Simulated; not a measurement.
# Second-order optical response of Ga2SeS (model structure)

How strongly does Ga2SeS (model structure) double the frequency of light? The structure is a model built here, which may or may not match a known phase.

Main program and level: unnamed code; DFT, PBE, plane-wave PAW, default files, scalar-relativistic, independent-particle optical response without local fields.

**1. The structure**

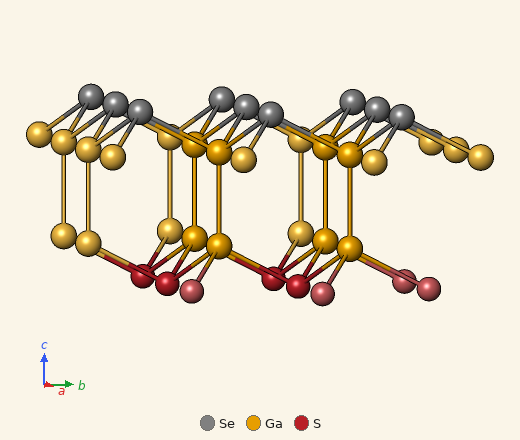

The cell as given, from the side, with the c axis up (selenium grey, gallium orange, sulfur red). 2×2×1 cells are drawn. Some periodic images of atoms are drawn too.

The cell holds 4 atoms: 1 Se, 2 Ga and 1 S. Its edges and angles: a = 3.711 Å, b = 3.711 Å, c = 33.206 Å, α = 90.0°, β = 90.0°, γ = 60.0°. The S of the upper face replaced by Se in a single layer of GaS. Vacuum lies along c. The height across the vacuum is the one that the program set for its solve, not the one typed.

**2. Relaxation**

Spectra hang on bond lengths, so the cell is first brought to its minimum.

This step: DFT, PBE, plane-wave PAW, default files, scalar-relativistic, relaxation.

File input.yaml:

```yaml
crystal:
  lattice:
    - [3.71080564, 0.0, 0.0]
    - [1.85540283, 3.21365195, 0.0]
    - [0.0, 0.0, 20.56739631]
  atoms:
    - { symbol: Se, position: [0.0, 0.0, 0.61433657] }
    - { symbol: Ga, position: [0.66666667, 0.66666667, 0.56098839] }
    - { symbol: Ga, position: [0.66666667, 0.66666667, 0.43901161] }
    - { symbol: S, position: [0.33333333, 0.33333333, 0.38566343] }
  periodic: [true, true, false]
kpoints:
  mp_grid: { grid: [8, 8, 1] }
scf:
  occupations: { method: fermi_dirac, width: 0.05 }
hamiltonian:
  xc: pbe
  pseudopotentials: { kind: paw }
output:
  forces: true
  stress: true
relax:
  f_tol: 0.02
  max_steps: 50
  cell: {}
```

On the command line:

```bash
$ dft run input.yaml --threads 4 --pin off --max-ram 8192MiB --backend cpu --events-out ev --progress --plain --runs-dir out
```

Numbers of over 12 decimals in the logs are rounded to 6 here.

Output:

```text
[...]
cell:  # Å, volume = 400.9447 Å³
    - [3.733927, -5.809477077813383e-9, 0]
    - [1.866964, 3.233676, 0]
    - [0, 0, 33.206422]
  atoms:
    - { symbol: Se, position: [6.013708043159761e-17, 3.238150491936625e-17, 0.381786] }
    - { symbol: Ga, position: [0.666667, 0.666667, 0.345480] }
    - { symbol: Ga, position: [0.666667, 0.666667, 0.271305] }
    - { symbol: S, position: [0.333333, 0.333333, 0.240189] }
[key lines of the parts left out:]
SCF converged after 8 iterations
Free energy (F): -13939.621817 eV
Fermi energy:    -4.980230 eV
P = ½ c Tr σ = 0.0244 N/m
```

Elapsed: 11 s, on 4 threads of Intel Xeon Platinum 8559C (Emerald Rapids), shared host; peak memory 0.75 GiB; 42 s of CPU time.

With the open boundary the program solves in a cell lengthened to 33.2 Å along the normal; volumes below are of that cell.

The steps of the relaxation:

| step | energy less that of the first step (eV) | largest force component (eV/Å) | volume (Å³) |
| --- | --- | --- | --- |
| 1 | 0.0000 | 1.2540 | 395.99 |
| 2 | -0.0782 | 0.0853 | 398.22 |
| 3 | -0.0793 | 0.0287 | 400.37 |
| 4 | -0.0794 | 0.0061 | 400.94 |
| 5* | -0.0796 | 0.0060 | 400.94 |

Relaxation steps marked * repeat the geometry before them on a plane-wave basis chosen anew for their cell, so energy and pressure can jump there.

The run keeps the 6 symmetry operations that it works with, so distortions that break them were not tested.

| cell as run | before | after | change |
| --- | --- | --- | --- |
| a (Å) | 3.711 | 3.734 | +0.6 % |
| b (Å) | 3.711 | 3.734 | +0.6 % |

The atoms that moved most (Å, along periodic axes as changes of fractional coordinates times the final cell, across vacuum about the mean position):

| atom | dx | dy | dz | length |
| --- | --- | --- | --- | --- |
| Ga2 | 0.000 | 0.000 | -0.066 | 0.066 |
| S4 | 0.000 | 0.000 | 0.044 | 0.044 |
| Se1 | 0.000 | 0.000 | 0.042 | 0.042 |
| Ga3 | 0.000 | 0.000 | -0.020 | 0.020 |

The relaxed structure:

```xyz
4
Lattice="3.7339 0.0000 0.0000 1.8670 3.2337 0.0000 0.0000 0.0000 33.2064" Properties=species:S:1:pos:R:3
Se    0.0000    0.0000   12.6778
Ga    3.7339    2.1558   11.4721
Ga    3.7339    2.1558    9.0091
S     1.8670    1.0779    7.9758
```

The relaxation ends with a largest force component of 0.0060 eV/Å.

**3. Ground state and bands**

The self-consistent density comes first; it also tells whether there is a gap, which decides the occupations and the need for a Drude term.

This step: DFT, PBE, plane-wave PAW, default files, scalar-relativistic, ground state.

File input.yaml:

```yaml
crystal:
  lattice:
    - [3.7339274017, -5.8e-09, 0.0]
    - [1.8669637059, 3.2336759828, 0.0]
    - [0.0, 0.0, 33.2064221917]
  atoms:
    - { symbol: Se, position: [0.0, 0.0, 0.3817863177] }
    - { symbol: Ga, position: [0.6666666667, 0.6666666667, 0.34547966] }
    - { symbol: Ga, position: [0.6666666667, 0.6666666667, 0.2713048544] }
    - { symbol: S, position: [0.3333333333, 0.3333333333, 0.2401893205] }
  periodic: [true, true, false]
kpoints:
  mp_grid: { grid: [8, 8, 1] }
  band_path:
    path:
      - [0.0, 0.0, 0.0]
      - [0.0, -0.5, 0.0]
      - [0.33333333, -0.33333333, 0.0]
      - [0.0, 0.0, 0.0]
    npoints: 20
scf:
  occupations: { method: fermi_dirac, width: 0.05 }
  n_extra_bands: 8
hamiltonian:
  xc: pbe
  pseudopotentials: { kind: paw }
output:
  forces: true
  stress: true
  populations: true
  write_bands: true
```

Output:

```text
[...]
Crystal: 4 atoms, lattice volume = 400.945 Å³
Basis set: ecut = 420 eV, 7899 PW (Γ), exchange–correlation on 50×50×450 points (8 copies of the dense FFT grid, shifted against one another)
Bands: 32, of which v1, the nominal top of the filled ones, is band 24 counted from 1 (23 counted from 0)
[...]
k-points: 10 of 64 (time reversal used)
[...]
SCF 1 converged in 8 iterations: F = -13939.621817 eV  dr2 = 1.74e-8
[...]
SCF converged after 8 iterations
Free energy (F): -13939.621817 eV
[...]
Fermi energy:    -4.980082 eV
[...]
```

Run time: 9 s. Hardware: 4 threads; peak memory 1 GiB; 34 s of CPU time.

Numbers from this step:

* free energy: -13939.6218 eV
* Fermi energy: -4.980 eV
* gap by band count: 1.886 eV
* electrons: 48
* symmetry operations: 6
* gap on the k-mesh: 1.886 eV
* gap on the path: 1.879 eV
* least direct gap on the path: 1.986 eV

There is a gap, 1.88 eV on the path. The cell is left with forces up to 0.01 eV/Å after its relaxation.

**4. Spectrum**

With the density converged, the vertical transitions are summed over the zone.

This step: DFT, PBE, plane-wave PAW, default files, scalar-relativistic, independent-particle optical response without local fields.

input.yaml, the sections that differ from step 3:

```yaml
kpoints:
  mp_grid: { grid: [8, 8, 1] }
scf:
  occupations: { method: fixed }
output:
  optics:
    e_range: [0, 20]
    de: 0.05
    sigma: 0.15
    nscf_kmesh: { grid: [15, 15, 1] }
    bands: { spectra_wanted_up_to: 20 }
# crystal, hamiltonian: as in step 3
```

Output:

```text
[...]
Crystal: 4 atoms, lattice volume = 400.945 Å³
Basis set: ecut = 420 eV, 7899 PW (Γ)
Bands: 29, of which v1, the nominal top of the filled ones, is band 24 counted from 1 (23 counted from 0)
Symmetry: 6 space group operations
[...]
k-points: 10 of 64 (time reversal used)
[...]
SCF iter   1: F=—  HF=-13939.625952 eV  |F-HF|=—  |Δ(HF+E_count)|=         —  Δρ=9.36e-4  dr2=2.28e-2  ethr=1.77e-3  ⟨swp⟩=6.6  Hψ=1264  notcnv=0  defer=29
[...]
SCF iter  13: F=-13939.621813 eV  HF=-13939.621813 eV  |F-HF|=1.58e-10  |Δ(HF+E_count)|=  5.28e-11  Δρ=2.27e-8  dr2=7.84e-12  ethr=1.00e-12  ⟨swp⟩=17.3  Hψ=1459  notcnv=0
SCF 1 converged in 13 iterations: F = -13939.621813 eV  dr2 = 7.84e-12
[...]
NSCF: frozen V_eff on 27 k-points
[...]
output.optics: what the bands over the 137 summed would add to eps1, eps2 and the energy-loss function is held between a lower and an upper bound (5 Lanczos steps). eps1, eps2 and their loss function (loss_summed_bands) are given on every row as the summed bands alone make them. Along an axis, on a row where the two bounds hold the loss function to about 1 % of the greater of itself and 0.5 % of |1/eps|, its cell (loss_completed) is given, with the completed eps1 and eps2 that it is formed of (a cell that is left empty reads nan in the table and null in the record). The two bounds hold it so along every axis on all 401 rows up to 20.000 eV. [rest of the remark cut]
SCF converged after 13 iterations
Free energy (F): -13939.621813 eV
[...]
Internal energy: -13939.621813 eV  (E = F + TS)
E sigma→0 (E₀):  -13939.621813 eV
Fermi energy:    -5.979711 eV
[...]
--- Band table (eV; the first three rows and the last of 10) ---
  k-point 0: bands = [... 20 lower, -7.1919, -6.2953, -6.2953, -6.0798, -4.0937, -2.8294, -1.0962, -1.0962, ... 1 higher]
  k-point 1: bands = [... 20 lower, -7.3904, -7.3485, -6.5368, -5.9797, -3.3552, -2.1087, -1.6473 (-1.6473°), -0.8360, ... 1 higher]
  k-point 2: bands = [... 20 lower, -8.2019, -7.8074, -7.0254, -6.1184, -3.2332, -2.4809, -1.7674, -0.4828, ... 1 higher]
  k-point 9: bands = [... 20 lower, -9.3802, -7.9996, -7.8477, -7.2056, -2.8346, -2.4074, -2.2785, 0.1070, ... 1 higher]
  ° read free of the cell's end (the report's vacuum.weakly_bound_levels)
```

Wall time 89 s (4 threads); peak memory 1.8 GiB; 5.5 min of CPU time.

This step gave:

* static polarisability along x: 4.442 Å
* onset (0.5 % absorbance, or the direct gap if higher): 2.186 eV
* strongest absorbance peak: 5.039 eV
* peak absorbance: 30.37 %
* least direct gap on the mesh: 1.986 eV
* bands summed: 137
* spectra valid up to: 27.73 eV
* program's estimate of the k-sum error in Im epsilon: 0.09 %
* electrons in the f-sum: 19.90

Table of absorbance of the free sheet, E ∥ x or y by photon energy; read off at these points:

| photon energy (eV) | absorbance of the free sheet, E ∥ x or y (%) |
| --- | --- |
| 1.0 | 0 |
| 2.0 | 0.0314 |
| 3.0 | 3.27 |
| 4.0 | 15.7 |
| 5.0 | 30.2 |
| 6.0 | 20.7 |
| 7.0 | 10.9 |
| 8.0 | 7.78 |
| 9.0 | 8.90 |
| 9.4 | 10.2 |
| 10.0 | 8.15 |
| 11.0 | 5.28 |
| 12.0 | 3.53 |
| 13.0 | 2.66 |
| 14.0 | 2.54 |
| 15.0 | 2.61 |
| 16.0 | 2.17 |
| 17.0 | 2.30 |
| 18.0 | 2.13 |
| 19.0 | 1.69 |
| 20.0 | 1.66 |

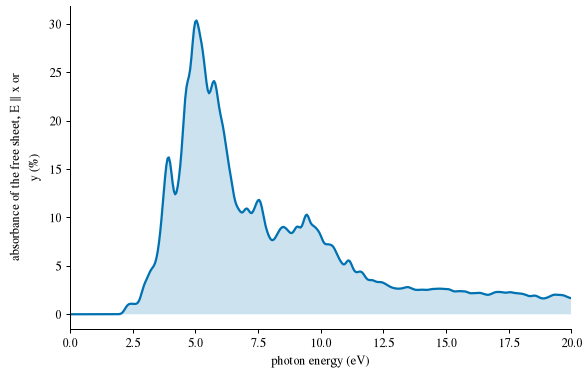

Absorbance of the free sheet, E ∥ x or y against photon energy.

**5. Second-order susceptibility**

The static χ(2) follows from first-order wave functions by the 2n+1 theorem, local fields included.

This step: DFT, PBE, plane-wave PAW, default files, scalar-relativistic, static second-order response by perturbation theory.

Edit input.yaml of step 4 so:

```diff
@@ -18,8 +18,3 @@
   pseudopotentials: { kind: paw }
-output:
-  optics:
-    e_range: [0, 20]
-    de: 0.05
-    sigma: 0.15
-    nscf_kmesh: { grid: [15, 15, 1] }
-    bands: { spectra_wanted_up_to: 20 }
+dielectric:
+  raman: true
```

Output:

```text
[...]
Crystal: 4 atoms, lattice volume = 400.945 Å³
Basis set: ecut = 420 eV, 7899 PW (Γ), exchange–correlation on 50×50×450 points (8 copies of the dense FFT grid, shifted against one another)
Bands: 29, of which v1, the nominal top of the filled ones, is band 24 counted from 1 (23 counted from 0)
[...]
k-points: 21 of 64 (irreducible under 2 space group operations, time reversal used)
[...]
SCF 1 converged in 11 iterations: F = -13939.621817 eV  dr2 = 7.98e-11
[...]
DFPT response loops at Γ: preconditioner auto → none (the input reference at scf.mixing.eps_inf says where Resta's filter doesn't serve); β = 0.50; Broyden in place of MSR1
[...]
Bands: 25, of which v1, the nominal top of the filled ones, is band 24 counted from 1 (23 counted from 0)
k-points: 136 of 512 (irreducible under 2 space group operations, time reversal used)
[...]
SCF 1 converged in 8 iterations: F = -13939.607879 eV  dr2 = 2.32e-11
[...]
SCF converged after 11 iterations
Free energy (F): -13939.621817 eV
[...]
Fermi energy:    -5.979822 eV
[...]
ε∞ (high-frequency dielectric tensor):
[...]
α∞ (the layer's polarisability for a field applied outside it; Å, Gaussian; ε∞ is over the cell's 33.206 Å):
[...]
solved inside a basis spanned on kpoints, on 16×16×2 k-points: ε∞ is read to err by 9.6e-3, Z* by 1.9e-2 e (field_mesh: kpoints solves on kpoints); Z* is corrected for what the basis lacks
[...]
```

Wall time 15 min (4 threads); peak memory 3.9 GiB.

Read-outs, printed or worked out from the files:

```
largest chi(2) component at low energy : 9.862 nm pm/V
```

Static second-order susceptibility; symmetry ties some of these components together, cell value times cell height. Chi2, by row:

| component | χ(2) (nm·pm/V) |
| --- | --- |
| xxy | 9.86 |
| yyy | -9.86 |
| zzz | -0.12 |

**6. Summary of results**

```
gap on the path                                                      : 1.88 eV
least direct gap on the path                                         : 1.99 eV
static polarisability along x                                        : 4.44 Å
onset (0.5 % absorbance, or the direct gap if higher)                : 2.19 eV
strongest absorbance peak                                            : 5.04 eV
peak absorbance                                                      : 30.4 %
largest chi(2) component at low energy (second-order susceptibility) : 9.86 nm pm/V
```

The largest component at low energy is 9.86 nm pm/V. In the base spectrum excitons and phonon-assisted transitions are missing, and so are local fields; PBE gaps are as a rule too small, which pulls the onset down and the polarisability up. In the base run ε includes the program's bounded estimate of what the bands above those summed add. In the base run the cell is 33.2 Å high, and the in-plane polarisability is (ε − 1) times that height over 4π; a run in another cell uses its own height.

[Logs are printed without paths, hosts, clocks, repeated set-up lines and the standing remarks that a program may print on its own settings, such as how far it seeks lower states.]

[Hosts, paths, dates, database ids (printed as entryN), source tags and the programs' standing remarks are cut or masked in the printed files.]
